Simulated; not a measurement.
# SiO2 (P3_121): Be_Si, q = +1, part 2 of 2

Aim: the structure, spin and electronic states of Be_Si in SiO2 (P3_121) with charge +1. The model is a cell of 72 host atoms with 1 Si taken out and 1 Be put in.

Plane-wave PAW DFT, r2SCAN; relaxation and single points of a defect supercell at fixed charge in a uniform background.

So far: The starting structure; Relaxing the atoms, r2SCAN.

**2. Relaxing the atoms, r2SCAN (continued)**

Level of this step: plane-wave PAW DFT, r2SCAN; relaxation of all atoms of a defect supercell at fixed charge in a uniform background; PAW set soft_1.

Step by step:

| step | energy less that of the first step (eV) | largest force component (eV/Å) |
| --- | --- | --- |
| 1 | 0.0000 | 3.8152 |
| 2 | -1.8174 | 2.4614 |
| 3 | -3.0095 | 0.4588 |
| 4 | -3.0600 | 0.2930 |
| 5 | -3.0804 | 0.5279 |
| 6 | -3.0848 | 0.1893 |
| 7 | -3.0968 | 0.2184 |
| 8 | -3.1080 | 0.0556 |
| 9 | -3.1089 | 0.0194 |

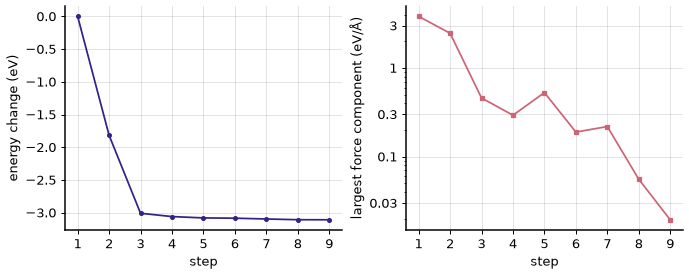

Energy and largest force along the relaxation.

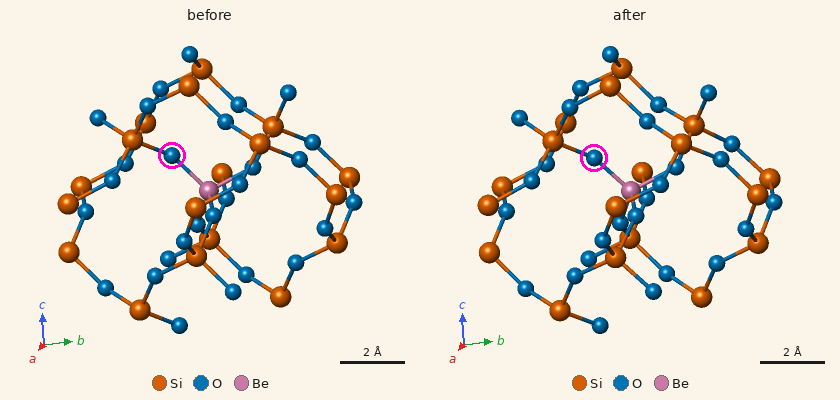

Before and after: the atoms that start within 5 Å of the centre. O16, which moves most, is ringed if it is among them.

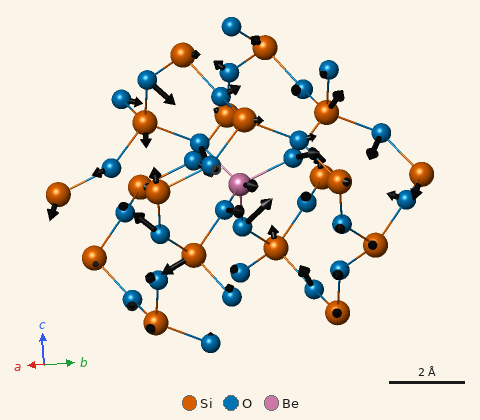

Displacements in the relaxation from the typed sites near the centre, exaggerated, the mean shift taken out; the longest in the cell stands for 0.12 Å.

The atoms that moved most (Å, from the sites as typed, ahead of the random displacement, the mean shift of all atoms taken out):

| atom | dx | dy | dz | length |
| --- | --- | --- | --- | --- |
| O16 | 0.070 | 0.059 | -0.070 | 0.115 |
| O4 | 0.016 | 0.079 | 0.055 | 0.097 |
| O34 | -0.044 | -0.052 | -0.053 | 0.087 |
| O14 | 0.035 | 0.077 | 0.009 | 0.085 |
| O40 | -0.014 | -0.065 | 0.044 | 0.080 |
| O9 | 0.045 | 0.064 | -0.005 | 0.079 |
| O6 | 0.054 | 0.000 | 0.049 | 0.072 |
| O17 | -0.022 | 0.046 | -0.051 | 0.072 |

The largest force component ends at 0.0194 eV/Å, within the tolerance of 0.02 eV/Å. The energy fell by 3.11 eV, counted from the randomly displaced start.

Neighbours of Be10 at the end:

| atom | distance (Å) |
| --- | --- |
| O16 | 1.564 |
| O4 | 1.571 |
| O9 | 1.632 |
| O14 | 1.640 |
| Si12 | 3.072 |
| Si2 | 3.075 |
| Si38 | 3.095 |
| Si30 | 3.102 |

**3. Single point**

Defect states can disperse in a cell of this size, so the energy is taken again at a 2×2×2 shifted mesh, on the relaxed structure. This run also reports how far each state near the gap is spread, and the spin density at the nuclei.

The sampling is now a 2×2×2 shifted mesh.

File qp1_M1.point/input.yaml:

```yaml
crystal:
  checkpoint: "../qp1_M1.relax.run"
  host: checkpoint
total_charge: 1
basis:
  ecutwfc: 500
  xc_grid: 2
hamiltonian:
  xc: r2scan
  pseudopotentials: { kind: paw, paw: { folder: soft_1 } }
kpoints:
  mp_grid: { grid: [2, 2, 2], shift: [0.5, 0.5, 0.5] }
magnetization:
  spin_polarized: true
  initial_magnetization: 1
  spin_locking: { lock_magnetization: hard }
scf:
  occupations: { method: fermi_dirac, width: 0.01 }
  max_iter: 100
output:
  forces: true
  eigenvalues: true
  charged_corrections:
    epsilon: [2.49, 2.49, 2.52]
    static_epsilon: [4.64, 4.64, 4.86]
    defect_position: [0.265514, 0.265514, 0.5]
  eigenstates: { localisation: true }
  populations: true
  efg: {}
checkpoint:
  read: "../qp1_M1.relax.run"
  write: "../qp1_M1.point.run"
  compress: false
  write_wavefunctions: false
  write_every: 100000
```

On the command line:

```console
$ dft run input.yaml --threads 4 --pin off --max-ram 15073MiB --backend cpu --events-out ev --progress --plain --runs-dir out
```

Numbers of over 12 decimals in the logs are rounded to 6 here.

The program printed:

```text
[...]
crystal.checkpoint: the structure is that of <dir>, a `relax` run, at its step 9: its result, under r2scan at a charge of 1 e; 72 atoms read, 0 with a starting moment; crystal.structure_sha256 for this input is
[...]
Crystal: 72 atoms, lattice volume = 908.797 Å³
Basis set: ecut = 500 eV, 23025 PW (Γ), exchange–correlation on 144×144×160 points (8 copies of the dense FFT grid, shifted against one another)
Bands: 263, of which v1, the nominal top of the filled ones, is band 191 counted from 1 (190 counted from 0)
Symmetry: 1 space group operations
[...]
k-points: 4 of 8 (time reversal used)
[...]
Stability of the state it starts from, as read at its close in the collinear treatment: not read, because the mixer in use, unlike msr1, does not test its closes by its own steps (another_mixer); its run was given moments
Starting moments: Σ|m| = 1 μB on 72 of 72 sites; this step starts from the density that it was given
[...]
SCF iter  10: F=-42172.050625 eV  HF=-42172.050625 eV  |F-HF|=1.00e-8  |Δ(HF+E_count)|=   1.12e-7  Δρ=2.45e-6 (↑2.10e-6 ↓2.45e-6)  dr2=9.10e-8  dr2_τ=8.14e-10  dr2_m=4.94e-9  M=1.000 μB ∫|m|=2.994 μB  ethr=2.62e-11  ⟨swp⟩=6.1  Hψ=8244  notcnv=0
SCF 1 converged in 10 iterations: F = -42172.050625 eV  dr2 = 9.10e-8
[...]
this state was not tested for a lower state beside it, because the mixer in use, unlike msr1, does not test its closes by its own steps (another_mixer; see scf.mixing.algorithm and scf.lower_state_search)
SCF converged after 10 iterations
Magnetization: 1.0000 μB (191.0000 up, 190.0000 down)
Absolute magnetization: 3.0108 μB (∫|ρ↑−ρ↓|, with the PAW one-centre terms)
[...]
Per-site moments (μB) at R_I (Å): [(4.738917362226335e-5, 0.664515), (0.00240115, 0.662989), (-4.3511384926807284e-5, 0.663830), [... 69 left out ...]
Free energy (F): -42172.050625 eV
[...]
Internal energy: -42172.050625 eV  (E = F + TS)
E sigma→0 (E₀):  -42172.050625 eV
Fermi energy:    2.091183 (↑ 2.088883, ↓ 2.148930) eV
[...]
--- Forces (eV/Å), atoms counted from 1 ---
  atom   1  Si    -0.00401246    -0.00409124    -0.00212503
  atom   2  Si    -0.01226700    -0.00338108    -0.00249421
  [... 1 atom left out ...]
  atom   4  O     -0.00555950    -0.00198821    -0.00484865
  [... 3 atoms left out ...]
  atom   8  O      0.00715305     0.01139752     0.00156550
  atom   9  O      0.00356446     0.00352056    -0.00115728
  atom  10  Be    -0.00346955     0.00461062     0.01167871
  [... 1 atom left out ...]
  atom  12  Si    -0.01920055    -0.00023426     0.00237213
  [... 1 atom left out ...]
  atom  14  O      0.00435296     0.01192777    -0.00380461
  [... 1 atom left out ...]
  atom  16  O      0.00944821    -0.01179468    -0.01561843
  [... 13 atoms left out ...]
  atom  30  Si    -0.00152717     0.00094132    -0.00778951
  [... 7 atoms left out ...]
  atom  38  Si     0.01063584    -0.01309609     0.00775193
  [... 34 atoms left out ...]
  max |Σ_I F_I| component: 5.16e-4 eV/Å
--- PAW observables at the nuclei: V_zz in 10²¹ V/m², potentials from the cell's mean, atoms counted from 1 ---
  [... 2 lines on atoms farther from the defect left out ...]
  atom   2  Si V_zz =    +1.311687   η = 0.6087   by run symmetry: allowed
            electrostatic potential = -1353.895420 V   contact ρ = 12845.262448 e/Å³   contact ρ_s (e/Å³): all electrons +0.167226, valence +0.162105
  [... 2 lines on atoms farther from the defect left out ...]
  atom   4  O  V_zz =    -8.597428   η = 0.9739   by run symmetry: allowed
[...]
atom   8  O  V_zz =    +8.958530   η = 0.1971   by run symmetry: allowed
[...]
atom   9  O  V_zz =   +17.811327   η = 0.6861   by run symmetry: allowed
[...]
atom  10  Be V_zz =    -0.174774   η = 0.4425   by run symmetry: allowed
[...]
atom  12  Si V_zz =    +1.224298   η = 0.7386   by run symmetry: allowed
[...]
atom  14  O  V_zz =   +18.363993   η = 0.6723   by run symmetry: allowed
[...]
atom  16  O  V_zz =    -6.845724   η = 0.8806   by run symmetry: allowed
[...]
atom  30  Si V_zz =    +2.051196   η = 0.6867   by run symmetry: allowed
[...]
atom  38  Si V_zz =    +1.919187   η = 0.7482   by run symmetry: allowed
[...]
F Makov-Payne    = n/a  (the rows are of the electrons' constant alone; dft place-levels tells what screens the charge)
[...]
--- Band table (eV; the first three rows and the last of 8) ---
[...]
[... further k-points left out ...]
--- Löwdin populations: 72 sites ---
  site symbol       q [e]    m [muB]
     0     Si      2.1918     0.0002
     1     Si      2.1972     0.0158
  [... 1 atom left out ...]
     3      O      6.7572    -0.3580
  [... 3 atoms left out ...]
     7      O      6.7756     0.0130
     8      O      6.5991     0.7303
     9     Be      0.3733    -0.0046
  [... 1 atom left out ...]
    11     Si      2.1979     0.0119
  [... 1 atom left out ...]
    13      O      6.5873     0.7512
  [... 1 atom left out ...]
    15      O      6.7813    -0.2598
  [... 13 atoms left out ...]
    29     Si      2.1922    -0.0295
  [... 7 atoms left out ...]
    37     Si      2.1930    -0.0286
  [... 34 atoms left out ...]
  spilling = 0.013541 (of n_electrons = 381.000000)
```

Wall time 4.5 min (4 threads of Arm Neoverse V1, shared host); peak memory 6.2 GiB.

Under r2SCAN at a 2×2×2 shifted mesh the largest force component on this structure is 0.03 eV/Å.

From eigenstates.tsv, first k-point; energies on the run's zero. The participation number counts the atoms that a state is spread over, of 72; bands count from 0.

| spin | band | energy (eV) | occupation | participation | largest share on | share |
| --- | --- | --- | --- | --- | --- | --- |
| down | 184 | 1.689 | 1.00 | 32.9 | O59 | 0.07 |
| down | 185 | 1.745 | 1.00 | 28.9 | O61 | 0.08 |
| down | 186 | 1.756 | 1.00 | 29.2 | O25 | 0.07 |
| down | 187 | 1.804 | 1.00 | 28.4 | O18 | 0.08 |
| down | 188 | 1.824 | 1.00 | 31.4 | O68 | 0.07 |
| down | 189 | 1.855 | 1.00 | 24.6 | O70 | 0.10 |
| down | 190 | 2.440 | 0.00 | 2.7 | O14 | 0.59 |
| down | 191 | 2.452 | 0.00 | 2.9 | O9 | 0.57 |
| down | 192 | 9.369 | 0.00 | 66.8 | O43 | 0.02 |
| down | 193 | 10.023 | 0.00 | 54.3 | O40 | 0.03 |
| down | 194 | 10.139 | 0.00 | 54.4 | O13 | 0.04 |
| up | 185 | 1.710 | 1.00 | 34.0 | O72 | 0.05 |
| up | 186 | 1.748 | 1.00 | 32.2 | O61 | 0.06 |
| up | 187 | 1.761 | 1.00 | 31.4 | O16 | 0.06 |
| up | 188 | 1.809 | 1.00 | 30.2 | O18 | 0.07 |
| up | 189 | 1.834 | 1.00 | 35.2 | O68 | 0.06 |
| up | 190 | 1.859 | 1.00 | 27.1 | O70 | 0.08 |
| up | 191 | 2.312 | 0.00 | 3.8 | O4 | 0.38 |
| up | 192 | 9.359 | 0.00 | 66.8 | O43 | 0.02 |
| up | 193 | 10.005 | 0.00 | 54.1 | O40 | 0.04 |
| up | 194 | 10.130 | 0.00 | 54.9 | O13 | 0.04 |
| up | 195 | 10.276 | 0.00 | 64.2 | O32 | 0.02 |

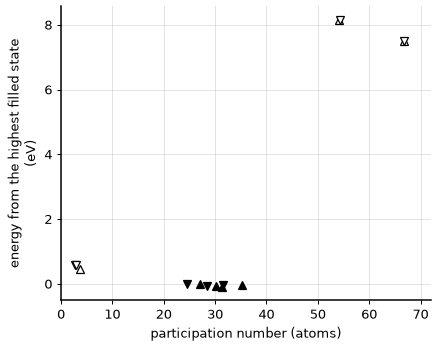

States next to the filling edge at the first k-point: energy against spread. Filled marks are occupied, open marks empty; triangles up and down are the spins.

Under r2SCAN at the first k-point of a 2×2×2 shifted mesh, the highest filled state is spin up, spread over 27 of 72 atoms, and the lowest empty one, 0.45 eV above it, is spin up, spread over 4 of 72 atoms.

Valence electrons by atom (Löwdin), nearest atoms first, with the excess over far atoms of the same element, which can also hold differences between inequivalent host sites (the log counts sites from 0):

| atom | distance from the centre (Å) | electrons | excess |
| --- | --- | --- | --- |
| Be10 | 0.06 | 0.373 | - |
| O16 | 1.53 | 6.781 | -0.004 |
| O4 | 1.54 | 6.757 | -0.028 |
| O9 | 1.67 | 6.599 | -0.186 |
| O14 | 1.67 | 6.587 | -0.198 |
| Si12 | 3.04 | 2.198 | 0.007 |
| Si2 | 3.05 | 2.197 | 0.006 |
| Si38 | 3.11 | 2.193 | 0.002 |

The largest moments in the atoms' spheres: O14 0.55, O9 0.53, O4 -0.25, O16 -0.18, O42 0.08, O35 0.07 μB.

From the caveats of place-levels on the r2SCAN run of this state at a 2×2×2 shifted mesh, each cut to its opening words:

- charge +1 (1 μB): its displacements don't fall off away from the defect: farther atoms stand 0.021 Å off the host's places
- charge +1 (1 μB): flagged: stability check not made

**4. Results**

| Property | Result |
| --- | --- |
| charge | +1 |
| total moment | 1.00 μB, locked in the input |
| energy over the lowest state of this charge, uncorrected | 0.10 eV |
| energy gained in the first finished relaxation of this state as set up | 3.11 eV, from the randomly displaced start |
| largest displacement from the ideal sites | 0.12 Å |
| neighbours of Be10 | O 1.56, O 1.57, O 1.63, O 1.64, Si 3.07, Si 3.07, Si 3.10, Si 3.10 Å |
| correction by place-levels, image charge and alignment (r2SCAN) | 0.19 eV |
| move of Be10 off its site | 0.05 Å |
| highest filled state at the first k-point | spin up, spread over 27 of 72 atoms |
| lowest empty state at the first k-point | 0.45 eV above it, spin up, spread over 4 of 72 atoms |
| largest moment in an atom's sphere | 0.55 μB on O14; 1 other comes within a tenth of that |

**Reading.** At charge +1 the cell relaxes by 3.11 eV from its start (a figure that depends in part on that start) in its first finished relaxation; after the last one (r2SCAN) atoms stand up to 0.12 Å from the ideal sites; at the first k-point the highest filled state is spread over 27 of 72 atoms and the lowest empty one lies 0.45 eV above it. place-levels (r2SCAN) holds charge +1 at 3 μB (lowest) and 1 μB (0.10 eV over the lowest), and puts (+1/0) at 0.07 eV above the valence top, with a gap of 6.60 eV. Another run of this charge, with another spin or start, lies 0.10 eV lower under r2SCAN at a 2×2×2 shifted mesh, a margin that sampling or further relaxation can turn. The energy fell by 3.109 eV from the randomly displaced start; against the sites as typed, O16 ends farthest off, by 0.12 Å, once the mean shift is taken out. Limits: r2SCAN makes the gap too small and tends to spread out bound carriers.

[Logs are printed without paths, hosts, clocks, repeated set-up lines and the standing remarks that a program may print on its own settings, such as how far it seeks lower states.]

[Hosts, paths, dates, database ids (printed as entryN), source tags and the programs' standing remarks are cut or masked in the printed files.]

[A defect's name tells the site on which it was built; relaxed atoms can leave that site.]

[For some hosts the program warned that the k-mesh of the response run may be too coarse for force constants and the static dielectric constant; such warnings are not shown here.]
